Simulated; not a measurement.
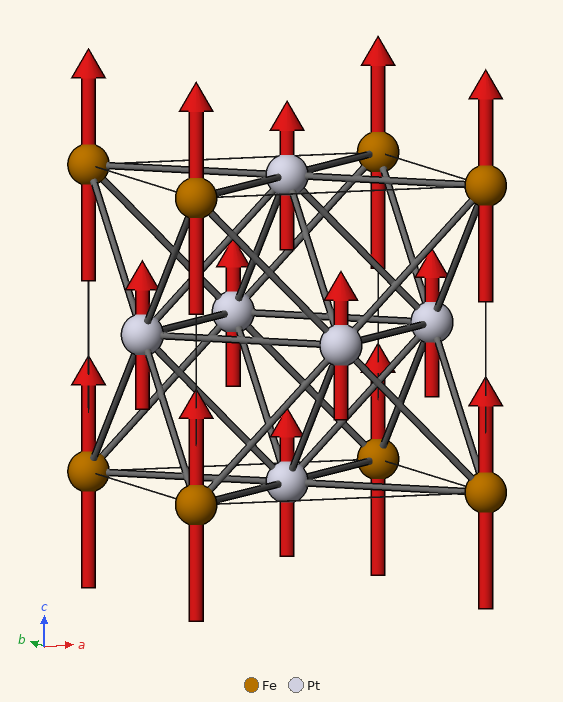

The image is a ball-and-stick drawing of a crystal, viewed slightly off an axis. Thin lines show the simulation cell, with boundary atoms drawn in all their periodic places. Arrows are the site magnetic moments above 0.25 μB; longer means larger, and red and blue are up and down (without spin-orbit coupling the axis itself is arbitrary).

This is the state reached for FePt3. Level of theory and settings: DFT PBE, scalar-relativistic, plane waves, PAW, cutoff 420 eV, Brillouin-zone sampling on a 10×10×10 mesh, Gaussian smearing of 0.05 eV, collinear spins.

Classify the order and state the moments.

Ferromagnetic (within this cell). Site moments: 1 Fe +3.3 μB and 3 Pt +0.4 μB. The net spin moment of the whole cell is 4.3 μB.

It goes back to a structure as deposited in the Crystallography Open Database. Earlier steps of the study, as a rule a relaxation of our own, may have changed the cell and positions, so they can lie some per cent off the listed ones. It was run through an electronic-structure code as a DFT input.

At this level of theory the run's own cell isn't at rest (compressed, at 9 GPa), so its distances can differ from those at equilibrium, the more so the softer the solid, and its magnetic state may change on relaxation.

The run behind this (4 atoms in its input, 2 SCF iterations) needed 3.1 min (wall time) on 4 threads of Arm Neoverse V1, with a peak memory of 1.1 GiB. Command: `dft run input.yaml --threads 4 --pin off --max-ram 9216MiB --backend cpu --events-out ev --progress --plain --runs-dir out`. The host was shared with other jobs. The program was a development build.
